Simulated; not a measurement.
# Monolayer GeSe, strain -4 %: surface electronic structure

Aim: the bands that angle-resolved photoemission would see on monolayer GeSe, strain -4 %, and the vacuum level.

Calculated with an electronic-structure code; DFT, PBEsol, plane-wave PAW, scalar-relativistic; PAW set soft_1.

## (1) Starting point

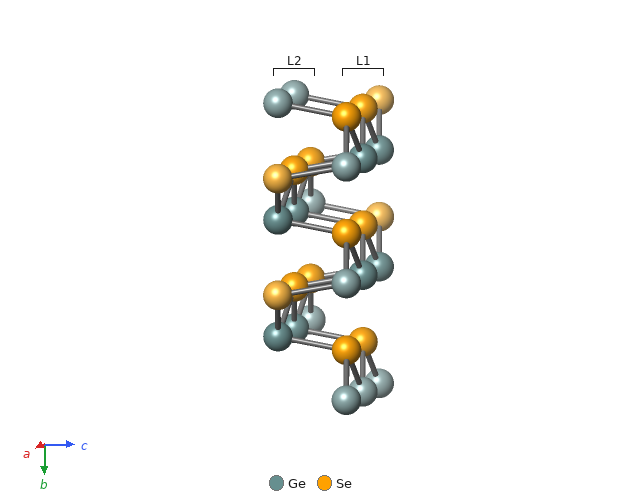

Start, viewed from the side, with the c axis across the page; germanium teal, selenium orange. 2×2×1 cells are drawn. Some periodic images of atoms are drawn too.

The cell holds 4 atoms: 2 Ge and 2 Se. Cell: a = 3.667 Å, b = 4.205 Å, c = 17.784 Å, α = 90.0°, β = 90.0°, γ = 90.0°. It derives from GeSe. How the cell was made: sheets cut from a layered crystal; 1 sheet; biaxial strain (%): -4. Regions: L1, 2 atoms (1 Se and 1 Ge); L2, 2 atoms (1 Ge and 1 Se). Vacuum lies along c.

## (2) Relaxing the atoms

The cut or typed positions aren't at rest, and spectra shift with geometry, so the relaxation comes first. A dispersion term is on.

The input, input.yaml:

```yaml
crystal:
  lattice:
    - [3.6672, 0.0, 0.0]
    - [0.0, 4.2048, 0.0]
    - [0.0, 0.0, 17.78382]
  atoms:
    - { symbol: Ge, position: [0.25, 0.394, 0.578268336] }
    - { symbol: Se, position: [0.75, 0.003, 0.561886591] }
    - { symbol: Se, position: [0.25, 0.503, 0.438113409] }
    - { symbol: Ge, position: [0.75, 0.894, 0.421731664] }
kpoints:
  mp_grid: { grid: [6, 6, 1] }
scf:
  occupations: { method: fermi_dirac, width: 0.02 }
  n_extra_bands: 8
hamiltonian:
  xc: pbesol
  pseudopotentials: { kind: paw, paw: { folder: soft_1 }, xc_functional: pbe }
  dispersion: d3bj
output:
  forces: true
  write_potential: true
  volumetric_format: []
relax:
  f_tol: 0.03
  max_steps: 45
```

Launch:

```sh
$ dft run input.yaml --threads 4 --pin off --max-ram 11264MiB --backend cpu --events-out ev --progress --plain --runs-dir out
```

Numbers of over 12 decimals in the logs are rounded to 6 here.

What it wrote:

```text
scf.n_extra_bands = 8 over 30 filled bands (N_el = 60.0): the run solves 38 bands
Engine: dft, aarch64-unknown-linux-gnu
Pseudopotentials: kind: paw
Pseudopotential: Ge, paw, valence charge 14, recommended cutoff 420 eV (normal), soft_1/Ge.paw
Pseudopotential: Se, paw, valence charge 16, recommended cutoff 420 eV (normal), soft_1/Se.paw
Functional definition: PBEsol
  exchange = pbesol_x
  correlation = pbesol_c
Crystal: 4 atoms, lattice volume = 274.224 Å³
Basis set: ecut = 420 eV, 5337 PW (Γ), exchange–correlation on 50×60×240 points (8 copies of the dense FFT grid, shifted against one another)
Bands: 38, of which v1, the nominal top of the filled ones, is band 30 counted from 1 (29 counted from 0)
Symmetry: 4 space group operations
Space group: Pmn21 (ITA 31), of the structure as read, at distance tolerance 6.5e-5 Å
k-points: 16 of 36 (time reversal used)
Non-local potential: Ge, projectors of the file, l = 0: 2, l = 1: 2, l = 2: 3, l = 3: 1
Non-local potential: Se, projectors of the file, l = 0: 2, l = 1: 2, l = 2: 3, l = 3: 1
PAW form: soft (Blöchl's): semilocal exchange-correlation on the pseudo side does not see the compensation charge
PAW frozen core: Ge, regenerated for the run's functional, and the local potential with it (the file was generated under x = pbe(κ = 0.804, μ = 0.219515), c = pbe(β = 0.066725))
PAW frozen core: Se, regenerated for the run's functional, and the local potential with it (the file was generated under x = pbe(κ = 0.804, μ = 0.219515), c = pbe(β = 0.066725))
PAW one-centre angular grid: Ge, 590 points (default); XC on 64 Gauss nodes
PAW one-centre angular grid: Se, 590 points (default); XC on 64 Gauss nodes
Initial density: superposition of atomic densities (neutral atoms: chi_scale 0, normalization atom)
Initial wavefunctions: pseudopotential atomic-orbital guess
Functional: x = pbesol(κ = 0.804, μ = 0.123457), c = pbesol(β = 0.046)
iter 1 solved again at ethr=1.45e-3 eV; its pass at ethr=3.10e-3 eV (dr2=8.70e-1 eV) is discarded
SCF iter   1: F=—  HF=-19356.832594 eV  |F-HF|=—  |Δ(HF+E_count)|=         —  Δρ=1.55e-2  dr2=8.82e-1  ethr=1.45e-3  ⟨swp⟩=1.3  Hψ=3458  notcnv=0
preconditioner: auto → Resta (q_TF=auto, 2.118 Å⁻¹)  ε∞=1.9  [insulator: Δε(μ)=1.059 eV  Ē_g=10.308 eV  σ=0.020 eV  W_gap=1.00  n_scr=42 (ndim 8)  ℏωp=10.0 eV  f_vac=0.634  D(μ)=0.00/eV (n_scr^D=0)  ε∞_Penn≈1.9  vacuum switching on, ρ_ref=7.7e-3 e/Å³]
SCF iter   2: F=—  HF=-19356.621465 eV  |F-HF|=—  |Δ(HF+E_count)|=   2.11e-1  Δρ=7.63e-3  dr2=1.29e-1  ethr=1.45e-3  ⟨swp⟩=3.0  Hψ=1122  notcnv=0  defer=10
SCF iter   3: F=—  HF=-19356.602995 eV  |F-HF|=—  |Δ(HF+E_count)|=   1.85e-2  Δρ=2.65e-3  dr2=2.26e-2  ethr=2.15e-4  ⟨swp⟩=3.6  Hψ=1230  notcnv=0  defer=23
SCF iter   4: F=—  HF=-19356.601251 eV  |F-HF|=—  |Δ(HF+E_count)|=   1.74e-3  Δρ=5.96e-4  dr2=8.21e-4  ethr=3.77e-5  ⟨swp⟩=3.9  Hψ=1075  notcnv=0  defer=31
SCF iter   5: F=—  HF=-19356.601857 eV  |F-HF|=—  |Δ(HF+E_count)|=   6.05e-4  Δρ=1.66e-4  dr2=6.83e-5  ethr=1.37e-6  ⟨swp⟩=2.1  Hψ=1015  notcnv=0  defer=33
SCF iter   6: F=-19356.601947 eV  HF=-19356.601941 eV  |F-HF|=6.51e-6  |Δ(HF+E_count)|=   8.42e-5  Δρ=5.49e-5  dr2=8.70e-6  ethr=3.75e-8  ⟨swp⟩=11.1  Hψ=5423  notcnv=0
SCF 1 converged in 6 iterations: F = -19356.601947 eV  dr2 = 8.70e-6
  greatest PAW one-centre occupation: 1.000 electrons in one spin orbital (limit 2), on the Se atom at site 2 (counted from 0), in its partial waves of l = 2
relax step   1: F+E_penalty+E_count = -19356.60194741 eV  Δ(F+E_penalty+E_count) = +0.000e0 eV  max|allowed force component| = 4.706e-1 eV/Å  Δτ_max = 0.0000 Å  (6 SCF iters, dr2 threshold 2.25e-5 eV, accepted)
Initial density: handed on by an earlier stage of this run
Initial wavefunctions: those handed on with the density
iter 1 solved again at ethr=2.70e-5 eV; its pass at ethr=3.10e-3 eV (dr2=1.62e-2 eV) is discarded
SCF iter   1: F=—  HF=-19356.659863 eV  |F-HF|=—  |Δ(HF+E_count)|=         —  Δρ=2.25e-3  dr2=1.65e-2  ethr=2.70e-5  ⟨swp⟩=2.0  Hψ=2231  notcnv=0  defer=38
preconditioner: auto → Resta (q_TF=auto, 2.118 Å⁻¹)  ε∞=2.0  [insulator: Δε(μ)=0.692 eV  Ē_g=9.877 eV  σ=0.020 eV  W_gap=1.00  n_scr=42 (ndim 8)  ℏωp=10.0 eV  f_vac=0.648  D(μ)=0.00/eV (n_scr^D=0)  ε∞_Penn≈2.0  vacuum switching on, ρ_ref=7.1e-3 e/Å³]
SCF iter   2: F=—  HF=-19356.656009 eV  |F-HF|=—  |Δ(HF+E_count)|=   3.85e-3  Δρ=1.00e-3  dr2=2.09e-3  ethr=2.70e-5  ⟨swp⟩=2.2  Hψ=770  notcnv=0  defer=38
SCF iter   3: F=—  HF=-19356.655609 eV  |F-HF|=—  |Δ(HF+E_count)|=   4.00e-4  Δρ=3.21e-4  dr2=3.15e-4  ethr=3.48e-6  ⟨swp⟩=3.0  Hψ=1140  notcnv=0  defer=38
SCF iter   4: F=—  HF=-19356.655560 eV  |F-HF|=—  |Δ(HF+E_count)|=   4.89e-5  Δρ=8.50e-5  dr2=1.51e-5  ethr=5.25e-7  ⟨swp⟩=2.0  Hψ=890  notcnv=0  defer=38
SCF iter   5: F=-19356.655565 eV  HF=-19356.655564 eV  |F-HF|=5.29e-7  |Δ(HF+E_count)|=   4.07e-6  Δρ=2.63e-5  dr2=1.08e-6  ethr=2.31e-8  ⟨swp⟩=10.9  Hψ=5173  notcnv=0
SCF 2 converged in 5 iterations: F = -19356.655565 eV  dr2 = 1.08e-6
  greatest PAW one-centre occupation: 1.000 electrons in one spin orbital (limit 2), on the Se atom at site 1 (counted from 0), in its partial waves of l = 2
relax step   2: F+E_penalty+E_count = -19356.65556501 eV  Δ(F+E_penalty+E_count) = -5.362e-2 eV  max|allowed force component| = 1.681e-1 eV/Å  Δτ_max = 0.0630 Å  (5 SCF iters, dr2 threshold 1.38e-5 eV, accepted)
iter 1 solved again at ethr=1.14e-4 eV; its pass at ethr=3.10e-3 eV (dr2=6.83e-2 eV) is discarded
SCF iter   1: F=—  HF=-19356.730777 eV  |F-HF|=—  |Δ(HF+E_count)|=         —  Δρ=6.57e-3  dr2=6.81e-2  ethr=1.14e-4  ⟨swp⟩=1.9  Hψ=2550  notcnv=0  defer=35
preconditioner: auto → Resta (q_TF=auto, 2.118 Å⁻¹)  ε∞=2.0  [insulator: Δε(μ)=0.818 eV  Ē_g=9.826 eV  σ=0.020 eV  W_gap=1.00  n_scr=42 (ndim 8)  ℏωp=10.0 eV  f_vac=0.650  D(μ)=0.00/eV (n_scr^D=0)  ε∞_Penn≈2.0  vacuum switching on, ρ_ref=7.0e-3 e/Å³]
SCF iter   2: F=—  HF=-19356.722395 eV  |F-HF|=—  |Δ(HF+E_count)|=   8.38e-3  Δρ=3.35e-3  dr2=1.68e-2  ethr=1.14e-4  ⟨swp⟩=2.2  Hψ=668  notcnv=0  defer=35
SCF iter   3: F=—  HF=-19356.721387 eV  |F-HF|=—  |Δ(HF+E_count)|=   1.01e-3  Δρ=4.26e-4  dr2=9.30e-4  ethr=2.81e-5  ⟨swp⟩=2.3  Hψ=785  notcnv=0  defer=38
SCF iter   4: F=—  HF=-19356.721213 eV  |F-HF|=—  |Δ(HF+E_count)|=   1.74e-4  Δρ=1.44e-4  dr2=3.62e-5  ethr=1.55e-6  ⟨swp⟩=2.0  Hψ=763  notcnv=0  defer=40
SCF iter   5: F=—  HF=-19356.721229 eV  |F-HF|=—  |Δ(HF+E_count)|=   1.65e-5  Δρ=2.85e-5  dr2=2.00e-6  ethr=6.04e-8  ⟨swp⟩=2.0  Hψ=1048  notcnv=0  defer=40
SCF iter   6: F=-19356.721228 eV  HF=-19356.721228 eV  |F-HF|=4.28e-8  |Δ(HF+E_count)|=   8.34e-7  Δρ=9.62e-6  dr2=2.86e-7  ethr=2.94e-9  ⟨swp⟩=10.6  Hψ=5268  notcnv=0
SCF 3 converged in 6 iterations: F = -19356.721228 eV  dr2 = 2.86e-7
relax step   3: F+E_penalty+E_count = -19356.72122819 eV  Δ(F+E_penalty+E_count) = -6.566e-2 eV  max|allowed force component| = 1.659e-1 eV/Å  Δτ_max = 0.1959 Å  (6 SCF iters, dr2 threshold 1.77e-6 eV, accepted)
SCF iter   1: F=—  HF=-19356.727363 eV  |F-HF|=—  |Δ(HF+E_count)|=         —  Δρ=7.21e-4  dr2=1.62e-3  ethr=9.98e-6  ⟨swp⟩=4.7  Hψ=1582  notcnv=0  defer=40
preconditioner: auto → Resta (q_TF=auto, 2.118 Å⁻¹)  ε∞=2.0  [insulator: Δε(μ)=0.881 eV  Ē_g=9.855 eV  σ=0.020 eV  W_gap=1.00  n_scr=42 (ndim 8)  ℏωp=10.0 eV  f_vac=0.651  D(μ)=0.00/eV (n_scr^D=0)  ε∞_Penn≈2.0  vacuum switching on, ρ_ref=7.0e-3 e/Å³]
SCF iter   2: F=—  HF=-19356.726937 eV  |F-HF|=—  |Δ(HF+E_count)|=   4.26e-4  Δρ=3.32e-4  dr2=2.39e-4  ethr=2.70e-6  ⟨swp⟩=2.0  Hψ=801  notcnv=0  defer=40
SCF iter   3: F=—  HF=-19356.726890 eV  |F-HF|=—  |Δ(HF+E_count)|=   4.69e-5  Δρ=9.02e-5  dr2=2.42e-5  ethr=3.98e-7  ⟨swp⟩=3.0  Hψ=1048  notcnv=0  defer=40
SCF iter   4: F=-19356.726884 eV  HF=-19356.726884 eV  |F-HF|=5.38e-8  |Δ(HF+E_count)|=   6.48e-6  Δρ=2.69e-5  dr2=1.32e-6  ethr=5.85e-9  ⟨swp⟩=11.1  Hψ=5475  notcnv=0
SCF 4 converged in 4 iterations: F = -19356.726884 eV  dr2 = 1.32e-6
relax step   4: F+E_penalty+E_count = -19356.72688398 eV  Δ(F+E_penalty+E_count) = -5.656e-3 eV  max|allowed force component| = 5.359e-2 eV/Å  Δτ_max = 0.0244 Å  (4 SCF iters, dr2 threshold 3.51e-6 eV, accepted)
SCF iter   1: F=—  HF=-19356.727451 eV  |F-HF|=—  |Δ(HF+E_count)|=         —  Δρ=2.61e-4  dr2=1.36e-4  ethr=3.97e-6  ⟨swp⟩=3.0  Hψ=1214  notcnv=0  defer=40
preconditioner: auto → Resta (q_TF=auto, 2.118 Å⁻¹)  ε∞=2.0  [insulator: Δε(μ)=0.878 eV  Ē_g=9.870 eV  σ=0.020 eV  W_gap=1.00  n_scr=42 (ndim 8)  ℏωp=10.0 eV  f_vac=0.652  D(μ)=0.00/eV (n_scr^D=0)  ε∞_Penn≈2.0  vacuum switching on, ρ_ref=7.1e-3 e/Å³]
SCF iter   2: F=—  HF=-19356.727424 eV  |F-HF|=—  |Δ(HF+E_count)|=   2.76e-5  Δρ=1.29e-4  dr2=1.94e-5  ethr=2.26e-7  ⟨swp⟩=2.0  Hψ=863  notcnv=0  defer=40
SCF iter   3: F=—  HF=-19356.727389 eV  |F-HF|=—  |Δ(HF+E_count)|=   3.48e-5  Δρ=3.96e-5  dr2=2.72e-6  ethr=3.23e-8  ⟨swp⟩=3.0  Hψ=1048  notcnv=0  defer=40
SCF iter   4: F=—  HF=-19356.727389 eV  |F-HF|=—  |Δ(HF+E_count)|=   2.00e-7  Δρ=7.14e-6  dr2=1.73e-7  ethr=4.53e-9  ⟨swp⟩=2.6  Hψ=988  notcnv=0  defer=40
SCF iter   5: F=-19356.727389 eV  HF=-19356.727389 eV  |F-HF|=3.19e-8  |Δ(HF+E_count)|=   6.69e-8  Δρ=2.22e-6  dr2=1.35e-8  ethr=1.67e-10  ⟨swp⟩=9.1  Hψ=3955  notcnv=0
SCF 5 converged in 5 iterations: F = -19356.727389 eV  dr2 = 1.35e-8
relax step   5: F+E_penalty+E_count = -19356.72738928 eV  Δ(F+E_penalty+E_count) = -5.053e-4 eV  max|allowed force component| = 1.126e-2 eV/Å  Δτ_max = 0.0096 Å  (5 SCF iters, accepted)
NSCF: frozen V_eff on 16 k-points
the band table was solved once a step of the walk had ended and its energy, with any forces and stress, was formed, with the checks that follow a solve (3298 applications of the Hamiltonian). They found nothing against the state; the energy, forces and stress were not computed again (output.eigenvalues in the input reference)
SCF converged after 5 iterations
Free energy (F): -19356.727389 eV
Harris-Foulkes:  -19356.727389 eV  (|F-HF|=3.19e-8)
Internal energy: -19356.727389 eV  (E = F + TS)
E sigma→0 (E₀):  -19356.727389 eV
Fermi energy:    0.563052 eV
--- Per-component energies (eV) ---
  E_band       = -1570.578065
  E_kinetic    = 406.111941
  E_local      = -43371.708004  (includes V_loc(G=0)·N_el)
  E_nonlocal   = -276.394574
  E_hartree    = 21461.425480
  E_xc         = -312.850350
  E_vxc        = -312.238337  (∫ρ·V_xc dr)
  E_paw        = -8104.736335  (= ΣΔE_a)
  E_vpaw       = -939.212108  (= ΣTr[D̂ρ^β])
  E_aug_tail   = -0.000718  (compensation charges beyond the density's cutoff)
  E_ewald      = 10838.313822
  E_disp       = -0.741431  (pairwise vdW)
  E_core_change = 3.852779  (= ΣΔE_core)
  E_smearing   = -0.000000  (= −TS)
  E_closure    = -0.000000  (closes the sum)
  Σ components = -19356.727389   (vs F -19356.727389, Δ=0.00e0)
--- Forces (eV/Å), atoms counted from 1 ---
  atom   1  Ge     0.00000000     0.01125891    -0.00084299
  atom   2  Se     0.00000000    -0.01125286    -0.00431736
  atom   3  Se     0.00000000    -0.01125286     0.00431736
  atom   4  Ge     0.00000000     0.01125891     0.00084299
  max |Σ_I F_I| component: 1.21e-5 eV/Å
--- Band table (eV; the first three rows and the last of 16) ---
  k-point 0: bands = [... 26 lower, -3.1200, -2.6519, -1.7576, -1.1209, 1.3798, 2.8464, 3.8147, 4.0304, ... 4 higher]
  k-point 1: bands = [... 26 lower, -2.9307, -1.6555, -1.5470, -1.2744, 1.2924, 3.1848, 3.3890, 3.7515, ... 4 higher]
  k-point 2: bands = [... 26 lower, -2.4132, -1.5173, -1.2603, 0.1243, 1.5378, 1.8988, 2.6108, 3.2180, ... 4 higher]
  k-point 15: bands = [... 26 lower, -4.4449, -4.4449, -2.1681, -2.1681, 2.9768, 2.9768, 4.6186, 4.6186, ... 4 higher]
--- Relaxed structure (5 steps of the walk, 5 accepted, 0 SCFs on fresh bases) ---
  F+E_penalty+E_count = -19356.72738928 eV   max|allowed force component| = 1.126e-2 eV/Å
  atoms:
    - { symbol: Ge, position: [0.25, 0.412131, 0.566827] }
    - { symbol: Se, position: [0.75, -0.015131, 0.574119] }
    - { symbol: Se, position: [0.25, 0.484869, 0.425881] }
    - { symbol: Ge, position: [0.75, 0.912131, 0.433173] }
```

Run time: 12 s. Hardware: 4 threads of Arm Neoverse V2, shared host; peak memory 0.59 GiB; 46 s of CPU time.

The steps of the relaxation:

```tsv
step	energy less that of the first step (eV)	largest force component (eV/Å)
1	0.0000	0.4706
2	-0.0536	0.1681
3	-0.1193	0.1659
4	-0.1249	0.0536
5	-0.1254	0.0113
```

Forces are held to the 4 operations that the run works with; a distortion that breaks them can't arise in this run.

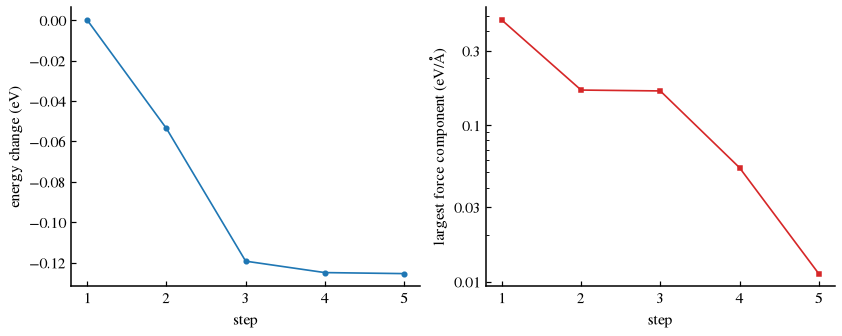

Energy and largest force along the relaxation.

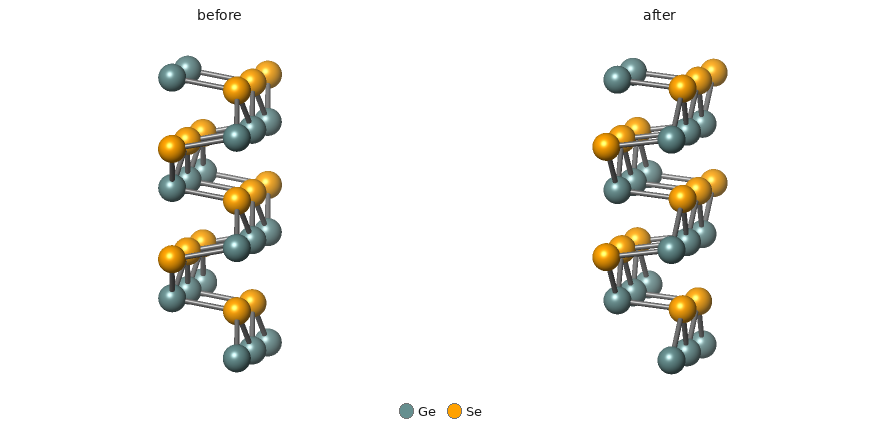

The structure before and after the relaxation, drawn at the same scale.

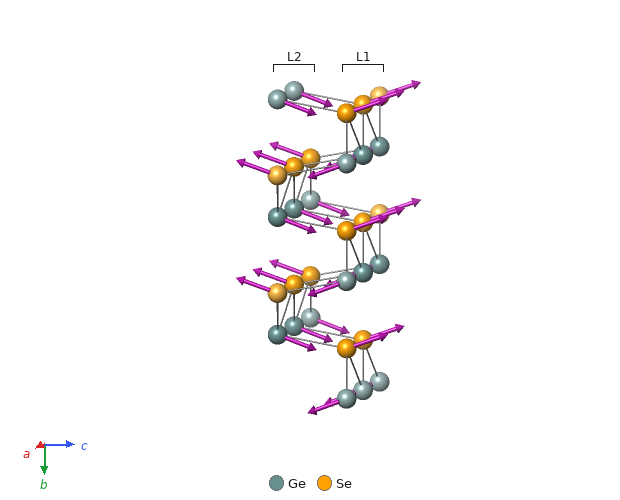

Displacements in the relaxation, exaggerated; the longest in the cell stands for 0.23 Å. 2×2×1 cells are drawn. Some periodic images of atoms are drawn too.

The atoms that moved most (Å):

```tsv
atom	dx	dy	dz	length
Se3	0.000	-0.076	-0.218	0.231
Se2	0.000	-0.076	0.218	0.231
Ge4	0.000	0.076	0.203	0.217
Ge1	0.000	0.076	-0.203	0.217
```

Final coordinates:

```xyz
4
Lattice="3.6672 0.0000 0.0000 0.0000 4.2048 0.0000 0.0000 0.0000 17.7838" Properties=species:S:1:pos:R:3
Ge    0.9168    1.7329   10.0804
Se    2.7504   -0.0636   10.2100
Se    0.9168    2.0388    7.5738
Ge    2.7504    3.8353    7.7035
```

Numbers from this step:

```yaml
free_energy: -19356.7274 eV
fermi_energy: 0.5631 eV
symmetry_operations: 4
gap_on_the_k_mesh: 0.8790 eV
ionisation_potential_upper_face: 4.174 eV
upper_vacuum_level_less_the_lowest_empty_level_kohn_sham_affinity: 3.295 eV
ionisation_potential_lower_face: 4.174 eV
```

The relaxation ends 31 meV an atom lower, with a largest force component of 0.011 eV/Å.

(Part 1 of 2 ends here.)

[Logs are printed without paths, hosts, clocks, repeated set-up lines and the standing remarks that a program may print on its own settings, such as how far it seeks lower states.]

[Hosts, paths, dates, database ids (printed as entryN), source tags and the programs' standing remarks are cut or masked in the printed files.]

[Maps of the electrostatic potential energy from the program leave out the sawtooth potential of an applied field or a dipole correction, so their vacuum need not be flat; work functions include it.]
